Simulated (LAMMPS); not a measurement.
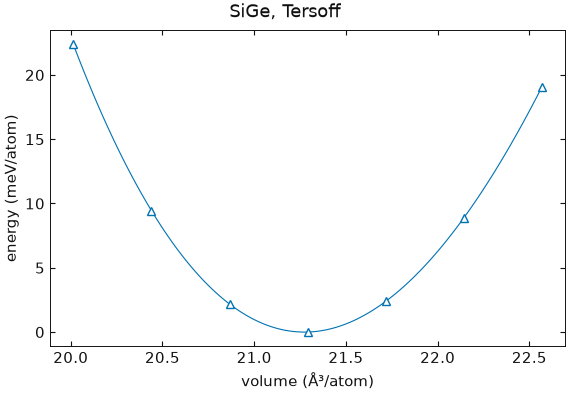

The plot gives the computed energy against volume for SiGe, space group P6_3mc (No. 186).

Starting cell:
```xyz
4
Lattice="3.9045 0.0000 0.0000 -1.9522 3.3814 0.0000 0.0000 0.0000 6.4508" Properties=species:S:1:pos:R:3 pbc="T T T"
Ge    0.0000    2.2542    0.0025
Ge    1.9522    1.1271    3.2279
Si    0.0000    2.2542    2.4165
Si    1.9522    1.1271    5.6419
```

Computed with LAMMPS 22 Jul 2025 update 4: interatomic potential or force field; energies at scaled volumes of the given cell, shape and fractions fixed unless a setting frees them, counted from the fit's minimum, third-order Birch-Murnaghan fit.

method Tersoff; potentials SiCGe.tersoff.

From this curve and the settings, what does the calculation give for the pressure at the same points?

The pressure falls from 6.01 GPa at volume 20.01 Å³/atom to −4.48 GPa at 22.57 Å³/atom, and changes sign near 21.27 Å³/atom.

```json
{"volume (Å³/atom)": "20.01", "pressure (GPa)": "6.01"}
{"volume (Å³/atom)": "20.44", "pressure (GPa)": "3.76"}
{"volume (Å³/atom)": "20.87", "pressure (GPa)": "1.74"}
{"volume (Å³/atom)": "21.29", "pressure (GPa)": "-0.07"}
{"volume (Å³/atom)": "21.72", "pressure (GPa)": "-1.70"}
{"volume (Å³/atom)": "22.14", "pressure (GPa)": "-3.16"}
{"volume (Å³/atom)": "22.57", "pressure (GPa)": "-4.48"}
```

Limits of the calculation: shape and atomic fractions are frozen while scaling, which makes layered, chain and framework solids too stiff.

Run time: the LAMMPS run behind this took 0.26 s of wall time on one thread of Intel Xeon Platinum 8488C (Sapphire Rapids). Command: `lmp -in in.lammps -log none -nocite`. The host was shared, so the time is rough.
